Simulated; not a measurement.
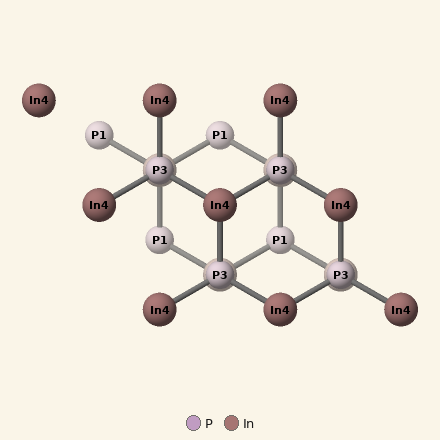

The system is C on an InP(111) slab cut from the F-43m phase, its upper half relaxed before the scan (4 atoms of substrate and one adsorbate in a 1 × 1 cell); the picture shows it without the atoms that are moved over the map. 
- C is moved over the surface cell; relaxed at each place: the height of the adsorbate's atoms; substrate rigid; the origin of the map has the adsorbate above In4.
- Places are given modulo a cell vector. The map is drawn in real space over the plane of the surface.
- Grid: 9 × 9 points; 19 points were computed and 62 follow by symmetry.
- Energies: eV, counted from the lowest grid point.
- Energies and slopes of some neighbouring points disagree (a jump in structure or state, or too coarse a mesh). At some places the adsorbate sinks to or below the level of the top layer. The magnetic moment jumps between some neighbouring points. With one adsorbate in each 1 × 1 cell, its nearest image is 4.2 Å away, so neighbouring adsorbates interact.
- Level of theory: DFT PBE, scalar-relativistic, plane waves, PAW. Settings: cutoff 420 eV, k-mesh 9×9×1, gaussian smearing 0.05 eV, spin-polarised.

Range: position of C5 along the first surface vector from 0.000 to 0.889; position of C5 along the second surface vector from 0.000 to 0.889.

> Predict the map.

The lowest grid point is at (5/9, 1/9) of the cell vectors [nearest 1 P at 1.73 Å]. The same energy is found at (5/9, 4/9) of the cell vectors [nearest 1 P at 1.73 Å]; (8/9, 4/9) of the cell vectors [nearest 1 P at 1.73 Å]. The highest grid point, the top site over a surface In atom, (0/9, 0/9) of the cell vectors, lies 1.85 eV above the lowest. At the lowest point the adsorbate has 1 P at 1.73 Å as nearest neighbours, at the highest 1 In at 2.25 Å. Its relaxed height above the top atom is 0.93 Å at the lowest and 2.25 Å at the highest point.

| second ↓, first → | 0/9 | 1/9 | 2/9 | 3/9 | 4/9 | 5/9 | 6/9 | 7/9 | 8/9 |
| --- | --- | --- | --- | --- | --- | --- | --- | --- | --- |
| 8/9 | 1.83 | 1.84 | 1.81 | 1.22 | 0.14 | 1.22 | 1.81 | 1.84 | 1.83 |
| 7/9 | 1.77 | 1.81 | 1.63 | 0.86 | 0.86 | 1.63 | 1.81 | 1.77 | 1.75 |
| 6/9 | 1.46 | 1.22 | 0.86 | 0.04 | 0.86 | 1.22 | 1.46 | 1.50 | 1.50 |
| 5/9 | 0.10 | 0.14 | 0.86 | 0.86 | 0.14 | 0.10 | 0.41 | 0.49 | 0.41 |
| 4/9 | 0.10 | 1.22 | 1.63 | 1.22 | 0.10 | 0.00 | 0.22 | 0.22 | 0.00 |
| 3/9 | 1.46 | 1.81 | 1.81 | 1.46 | 0.41 | 0.22 | 0.37 | 0.22 | 0.41 |
| 2/9 | 1.77 | 1.84 | 1.77 | 1.50 | 0.49 | 0.22 | 0.22 | 0.49 | 1.50 |
| 1/9 | 1.83 | 1.83 | 1.75 | 1.50 | 0.41 | 0.00 | 0.41 | 1.50 | 1.75 |
| 0/9 | 1.85 | 1.83 | 1.77 | 1.46 | 0.10 | 0.10 | 1.46 | 1.77 | 1.83 |

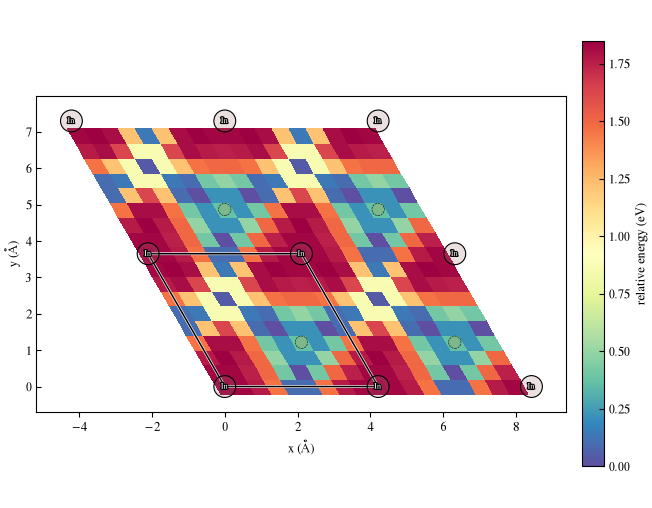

The picture shows one coloured cell a grid point, labelled circles for the atoms of the top layer and small ones for the second layer, the outline of one cell of the 2 × 2 shown.

The whole map (19 points run) took 39 min on 2 threads of Intel(R) Xeon(R) Platinum 8488C (Sapphire Rapids), on a shared host.

PAW datasets: the set soft_1.
